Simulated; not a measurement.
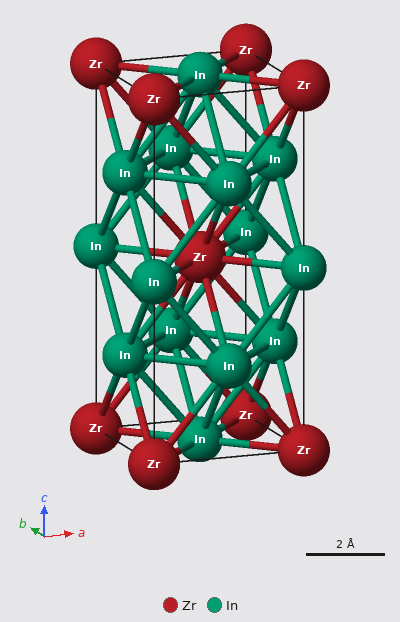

The structure as given in the input (ball-and-stick view of the cell 2 times as large as that of the calculation, set on its symmetry axes, seen slightly off an axis). An atom can appear more than once, as a periodic image. Near neighbours in the periodic cell (some may lie outside the picture): Zr has 12 In at 2.93 to 3.19 Å; In has 8 In at 2.93 to 3.19 Å and 4 Zr at 2.93 to 3.19 Å.

## Geometry relaxation of ZrIn3 (part 1 of 2)

- system: ZrIn3 (4 atoms in the cell)
- method: DFT PBEsol, scalar-relativistic, plane waves, PAW, no spin polarisation

The structure was made by swapping elements on the sites of another compound; it need not be a known phase. It belongs to a series of runs on one base structure; here: Ga -> In on all its sites, cell and atoms relaxed.

## The program's output
```
Engine: dft, aarch64-unknown-linux-gnu
Pseudopotentials: kind: paw
Pseudopotential: Zr, paw, valence charge 12, recommended cutoff 420 eV (normal), Zr.paw
Pseudopotential: In, paw, valence charge 13, recommended cutoff 420 eV (normal), In.paw
Functional definition: PBEsol
  exchange = pbesol_x
  correlation = pbesol_c
Crystal: 4 atoms, lattice volume = 83.536 Å³
Basis set: ecut = 420 eV, 1653 PW (Γ), exchange–correlation on 80×80×80 points (8 copies of the dense FFT grid, shifted against one another)
Bands: 31, of which v1, the nominal top of the filled ones, is band 26 counted from 1 (25 counted from 0)
Symmetry: 16 space group operations
Space group: I4/mmm (ITA 139), of the structure as read, at distance tolerance 4.4e-5 Å
k-points: 244 of 2744
Non-local potential: Zr, projectors of the file, l = 0: 3, l = 1: 2, l = 2: 2, l = 3: 2
Non-local potential: In, projectors of the file, l = 0: 2, l = 1: 2, l = 2: 2, l = 3: 2
PAW form: soft (Blöchl's): semilocal exchange-correlation on the pseudo side does not see the compensation charge
PAW frozen core: Zr, regenerated for the run's functional, and the local potential with it (the file was generated under x = pbe(κ = 0.804, μ = 0.2195149727645171), c = pbe(β = 0.06672455060314922))
PAW frozen core: In, regenerated for the run's functional, and the local potential with it (the file was generated under x = pbe(κ = 0.804, μ = 0.2195149727645171), c = pbe(β = 0.06672455060314922))
PAW one-centre angular grid: Zr, 590 points (default); XC on 64 Gauss nodes
PAW one-centre angular grid: In, 590 points (default); XC on 64 Gauss nodes
Initial density: superposition of atomic densities (neutral atoms: chi_scale 0, normalization atom), corrected by the library's trained network
Initial wavefunctions: pseudopotential atomic-orbital guess
Functional: x = pbesol(κ = 0.804, μ = 0.12345679012345678), c = pbesol(β = 0.046)
SCF iter   1: F=—  HF=-20706.014276 eV  |F-HF|=—  |Δ(HF+E_count)|=         —  Δρ=5.05e-3  dr2=1.55e-2  ethr=1.77e-3  ⟨swp⟩=5.9  Hψ=32602  notcnv=0
preconditioner: auto → Kerker (q_TF=auto, 2.513 Å⁻¹)  [metal: Δε(μ)=0.014 eV  Ē_g=15.500 eV  σ=0.100 eV  W_gap=0.08  n_scr=30 (ndim 8)  ℏωp=28.4 eV  f_vac=0.000  D(μ)=1.10/eV (n_scr^D=2)]
SCF iter   2: F=—  HF=-20706.009246 eV  |F-HF|=—  |Δ(HF+E_count)|=   5.03e-3  Δρ=2.25e-3  dr2=3.40e-3  ethr=3.04e-5  ⟨swp⟩=2.2  Hψ=14966  notcnv=0
SCF iter   3: F=—  HF=-20706.008170 eV  |F-HF|=—  |Δ(HF+E_count)|=   1.08e-3  Δρ=5.09e-4  dr2=2.40e-4  ethr=6.67e-6  ⟨swp⟩=2.0  Hψ=12513  notcnv=0
SCF iter   4: F=—  HF=-20706.008125 eV  |F-HF|=—  |Δ(HF+E_count)|=   4.54e-5  Δρ=1.28e-4  dr2=2.23e-5  ethr=4.70e-7  ⟨swp⟩=2.0  Hψ=8317  notcnv=0
SCF iter   5: F=—  HF=-20706.008118 eV  |F-HF|=—  |Δ(HF+E_count)|=   6.76e-6  Δρ=2.97e-5  dr2=1.27e-6  ethr=4.38e-8  ⟨swp⟩=2.0  Hψ=8700  notcnv=0
SCF iter   6: F=-20706.008118 eV  HF=-20706.008118 eV  |F-HF|=3.12e-8  |Δ(HF+E_count)|=   2.62e-7  Δρ=6.65e-6  dr2=5.55e-8  ethr=1.96e-10  ⟨swp⟩=7.0  Hψ=35727  notcnv=0
SCF 1 converged in 6 iterations: F = -20706.008118 eV  dr2 = 5.55e-8
  greatest PAW one-centre occupation: 0.996 electrons in one spin orbital (limit 2), on the Zr atom at site 0 (counted from 0), in its partial waves of l = 0
relax step   1: F+E_penalty+E_count = -20706.00811763 eV  Δ(F+E_penalty+E_count) = +0.000e0 eV  max|allowed force component| = 1.908e-17 eV/Å  Δτ_max = 0.0000 Å  P = +4.169 GPa  Ω = 83.536 Å³  (6 SCF iters, dr2 threshold 1.00e-7 eV, accepted)
Crystal: 4 atoms, lattice volume = 92.004 Å³
Basis set: ecut = 420 eV, 1761 PW (Γ), exchange–correlation on 80×80×80 points (8 copies of the dense FFT grid, shifted against one another)
Initial density: handed on by an earlier stage of this run
Initial wavefunctions: those handed on with the density
iter 1 solved again at ethr=4.02e-4 eV; its pass at ethr=3.10e-3 eV (dr2=2.05e-1 eV) is discarded
SCF iter   1: F=—  HF=-20706.031034 eV  |F-HF|=—  |Δ(HF+E_count)|=         —  Δρ=7.72e-3  dr2=2.04e-1  ethr=4.02e-4  ⟨swp⟩=1.0  Hψ=44055  notcnv=0
preconditioner: auto → Kerker (q_TF=auto, 2.473 Å⁻¹)  [metal: Δε(μ)=0.017 eV  Ē_g=15.342 eV  σ=0.100 eV  W_gap=0.10  n_scr=30 (ndim 8)  ℏωp=27.1 eV  f_vac=0.000  D(μ)=1.40/eV (n_scr^D=10)]
SCF iter   2: F=—  HF=-20705.995710 eV  |F-HF|=—  |Δ(HF+E_count)|=   3.53e-2  Δρ=3.60e-3  dr2=4.19e-2  ethr=4.01e-4  ⟨swp⟩=2.0  Hψ=9222  notcnv=0
SCF iter   3: F=—  HF=-20705.986057 eV  |F-HF|=—  |Δ(HF+E_count)|=   9.65e-3  Δρ=1.14e-3  dr2=2.87e-3  ethr=8.22e-5  ⟨swp⟩=2.0  Hψ=8485  notcnv=0
SCF iter   4: F=—  HF=-20705.985105 eV  |F-HF|=—  |Δ(HF+E_count)|=   9.52e-4  Δρ=2.98e-4  dr2=1.27e-4  ethr=5.63e-6  ⟨swp⟩=2.2  Hψ=13478  notcnv=0
SCF iter   5: F=—  HF=-20705.985074 eV  |F-HF|=—  |Δ(HF+E_count)|=   3.11e-5  Δρ=8.95e-5  dr2=1.32e-5  ethr=2.48e-7  ⟨swp⟩=2.6  Hψ=11761  notcnv=0
SCF iter   6: F=—  HF=-20705.985071 eV  |F-HF|=—  |Δ(HF+E_count)|=   3.12e-6  Δρ=2.50e-5  dr2=8.20e-7  ethr=2.59e-8  ⟨swp⟩=2.0  Hψ=9076  notcnv=0
SCF iter   7: F=-20705.985071 eV  HF=-20705.985071 eV  |F-HF|=9.38e-9  |Δ(HF+E_count)|=   1.60e-7  Δρ=4.28e-6  dr2=2.22e-8  ethr=7.84e-10  ⟨swp⟩=5.3  Hψ=28709  notcnv=0
SCF 2 converged in 7 iterations: F = -20705.985071 eV  dr2 = 2.22e-8
relax step   2: F+E_penalty+E_count = -20705.98507076 eV  Δ(F+E_penalty+E_count) = +2.305e-2 eV  max|allowed force component| = 1.388e-17 eV/Å  Δτ_max = 0.0000 Å  P = -4.220 GPa  Ω = 92.004 Å³  energy of the carried Pulay correction = -2.138e-3 eV  (7 SCF iters, dr2 threshold 4.00e-7 eV, rejected (line search))
Crystal: 4 atoms, lattice volume = 87.262 Å³
Basis set: ecut = 420 eV, 1685 PW (Γ), exchange–correlation on 80×80×80 points (8 copies of the dense FFT grid, shifted against one another)
iter 1 solved again at ethr=9.55e-5 eV; its pass at ethr=3.10e-3 eV (dr2=4.87e-2 eV) is discarded
SCF iter   1: F=—  HF=-20706.066382 eV  |F-HF|=—  |Δ(HF+E_count)|=         —  Δρ=3.97e-3  dr2=4.91e-2  ethr=9.55e-5  ⟨swp⟩=1.0  Hψ=41677  notcnv=0
preconditioner: auto → Kerker (q_TF=auto, 2.495 Å⁻¹)  [metal: Δε(μ)=0.011 eV  Ē_g=15.275 eV  σ=0.100 eV  W_gap=0.06  n_scr=30 (ndim 8)  ℏωp=27.8 eV  f_vac=0.000  D(μ)=1.24/eV (n_scr^D=2)]
SCF iter   2: F=—  HF=-20706.057692 eV  |F-HF|=—  |Δ(HF+E_count)|=   8.69e-3  Δρ=1.85e-3  dr2=9.93e-3  ethr=9.55e-5  ⟨swp⟩=2.0  Hψ=8021  notcnv=0
SCF iter   3: F=—  HF=-20706.055355 eV  |F-HF|=—  |Δ(HF+E_count)|=   2.34e-3  Δρ=5.84e-4  dr2=6.85e-4  ethr=1.95e-5  ⟨swp⟩=2.0  Hψ=8507  notcnv=0
SCF iter   4: F=—  HF=-20706.055130 eV  |F-HF|=—  |Δ(HF+E_count)|=   2.26e-4  Δρ=1.29e-4  dr2=2.07e-5  ethr=1.34e-6  ⟨swp⟩=2.6  Hψ=11498  notcnv=0
SCF iter   5: F=—  HF=-20706.055124 eV  |F-HF|=—  |Δ(HF+E_count)|=   5.65e-6  Δρ=3.57e-5  dr2=1.81e-6  ethr=4.05e-8  ⟨swp⟩=2.4  Hψ=10749  notcnv=0
SCF iter   6: F=—  HF=-20706.055123 eV  |F-HF|=—  |Δ(HF+E_count)|=   9.98e-7  Δρ=9.84e-6  dr2=1.18e-7  ethr=3.54e-9  ⟨swp⟩=2.2  Hψ=10041  notcnv=0
SCF iter   7: F=—  HF=-20706.055123 eV  |F-HF|=—  |Δ(HF+E_count)|=   2.70e-8  Δρ=1.60e-6  dr2=2.17e-9  ethr=2.32e-10  ⟨swp⟩=2.0  Hψ=9161  notcnv=0
SCF iter   8: F=-20706.055123 eV  HF=-20706.055123 eV  |F-HF|=6.91e-11  |Δ(HF+E_count)|=  1.09e-11  Δρ=4.06e-7  dr2=1.44e-10  ethr=1.00e-12  ⟨swp⟩=5.1  Hψ=28563  notcnv=0
SCF 3 converged in 8 iterations: F = -20706.055123 eV  dr2 = 1.44e-10
relax step   3: F+E_penalty+E_count = -20706.05512297 eV  Δ(F+E_penalty+E_count) = -4.701e-2 eV  max|allowed force component| = 1.735e-17 eV/Å  Δτ_max = 0.0000 Å  P = -0.147 GPa  Ω = 87.262 Å³  energy of the carried Pulay correction = -9.659e-4 eV  (8 SCF iters, accepted)
Crystal: 4 atoms, lattice volume = 87.127 Å³
iter 1 solved again at ethr=7.86e-8 eV; its pass at ethr=3.10e-3 eV (dr2=4.01e-5 eV) is discarded
SCF iter   1: F=—  HF=-20706.055234 eV  |F-HF|=—  |Δ(HF+E_count)|=         —  Δρ=1.19e-4  dr2=4.40e-5  ethr=7.86e-8  ⟨swp⟩=2.0  Hψ=35776  notcnv=0
preconditioner: auto → Kerker (q_TF=auto, 2.495 Å⁻¹)  [metal: Δε(μ)=0.026 eV  Ē_g=15.369 eV  σ=0.100 eV  W_gap=0.15  n_scr=30 (ndim 8)  ℏωp=27.8 eV  f_vac=0.000  D(μ)=1.24/eV (n_scr^D=2)]
SCF iter   2: F=—  HF=-20706.055226 eV  |F-HF|=—  |Δ(HF+E_count)|=   8.18e-6  Δρ=5.57e-5  dr2=8.81e-6  ethr=7.86e-8  ⟨swp⟩=2.0  Hψ=8088  notcnv=0
SCF iter   3: F=—  HF=-20706.055224 eV  |F-HF|=—  |Δ(HF+E_count)|=   2.11e-6  Δρ=1.72e-5  dr2=5.58e-7  ethr=1.73e-8  ⟨swp⟩=2.0  Hψ=8502  notcnv=0
SCF iter   4: F=-20706.055224 eV  HF=-20706.055224 eV  |F-HF|=9.76e-9  |Δ(HF+E_count)|=   1.88e-7  Δρ=3.99e-6  dr2=1.87e-8  ethr=1.14e-10  ⟨swp⟩=3.0  Hψ=30007  notcnv=0
SCF 4 converged in 4 iterations: F = -20706.055224 eV  dr2 = 1.87e-8
relax step   4: F+E_penalty+E_count = -20706.05522381 eV  Δ(F+E_penalty+E_count) = -1.008e-4 eV  max|allowed force component| = 3.123e-17 eV/Å  Δτ_max = 0.0000 Å  P = -0.012 GPa  Ω = 87.127 Å³  energy of the carried Pulay correction = -9.317e-4 eV  (4 SCF iters, dr2 threshold 5.82e-8 eV, accepted)
Initial wavefunctions: pseudopotential atomic-orbital guess (no wavefunctions were taken with the density)
iter 1 solved again at ethr=9.00e-9 eV; its pass at ethr=3.10e-3 eV (dr2=4.59e-6 eV) is discarded
SCF iter   1: F=—  HF=-20706.056104 eV  |F-HF|=—  |Δ(HF+E_count)|=         —  Δρ=7.21e-5  dr2=8.00e-7  ethr=9.00e-9  ⟨swp⟩=3.4  Hψ=56173  notcnv=0
preconditioner: auto → Kerker (q_TF=auto, 2.495 Å⁻¹)  [metal: Δε(μ)=0.027 eV  Ē_g=15.372 eV  σ=0.100 eV  W_gap=0.15  n_scr=30 (ndim 8)  ℏωp=27.8 eV  f_vac=0.000  D(μ)=1.24/eV (n_scr^D=2)]
SCF iter   2: F=—  HF=-20706.056103 eV  |F-HF|=—  |Δ(HF+E_count)|=   3.30e-7  Δρ=3.53e-5  dr2=1.77e-7  ethr=1.57e-9  ⟨swp⟩=2.0  Hψ=11224  notcnv=0
SCF iter   3: F=—  HF=-20706.056104 eV  |F-HF|=—  |Δ(HF+E_count)|=   1.04e-7  Δρ=8.06e-6  dr2=1.94e-8  ethr=3.47e-10  ⟨swp⟩=2.0  Hψ=11403  notcnv=0
SCF iter   4: F=—  HF=-20706.056104 eV  |F-HF|=—  |Δ(HF+E_count)|=   1.58e-9  Δρ=5.74e-7  dr2=4.39e-10  ethr=3.81e-11  ⟨swp⟩=2.4  Hψ=12783  notcnv=0
SCF iter   5: F=-20706.056104 eV  HF=-20706.056104 eV  |F-HF|=5.82e-11  |Δ(HF+E_count)|=  5.82e-11  Δρ=2.46e-7  dr2=9.94e-11  ethr=1.00e-12  ⟨swp⟩=4.1  Hψ=24120  notcnv=0
SCF 5 converged in 5 iterations: F = -20706.056104 eV  dr2 = 9.94e-11
relax step   5: F+E_penalty+E_count = -20706.05610354 eV  Δ(F+E_penalty+E_count) = -8.797e-4 eV  max|allowed force component| = 2.255e-17 eV/Å  Δτ_max = 0.0000 Å  P = -0.017 GPa  Ω = 87.127 Å³  stress off target by 1.90e-2 GPa  SCF on the basis re-selected at this cell (its energy is not comparable with the rows above)  (5 SCF iters)
```

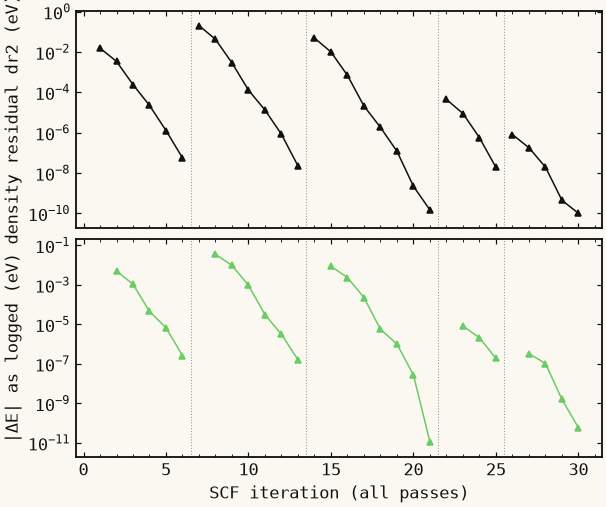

Convergence of the self-consistent field: density residual dr2 and size of the energy change against the SCF iteration. The dotted lines part the SCF passes of the relaxation: geometry steps, rejected trials and re-solves on a re-selected basis. The 5 passes take 4 to 8 iterations each, 30 in all.

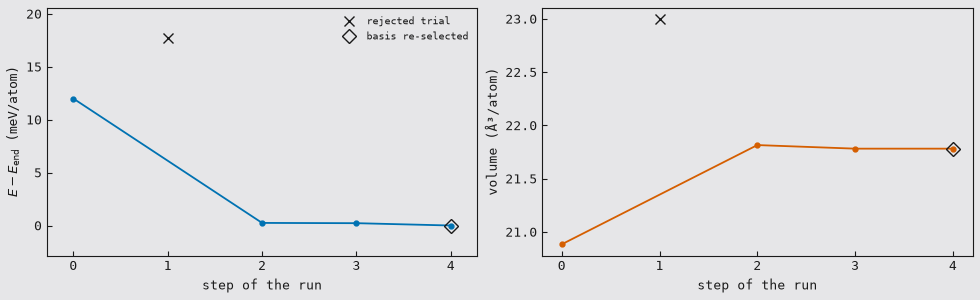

Progress of the relaxation, step by step (the first geometry is step 0 here and step 1 in the log).

The PBEsol cell relaxation behind this (4 atoms in its input) needed 3.6 min on one thread of Arm Neoverse V1, with a peak memory of 0.76 GiB. Command: `dft run input.yaml --threads 1 --pin off --max-ram 2560MiB --backend cpu --events-out ev --progress --plain --runs-dir out`. The host was shared with other jobs. The program was a development build.
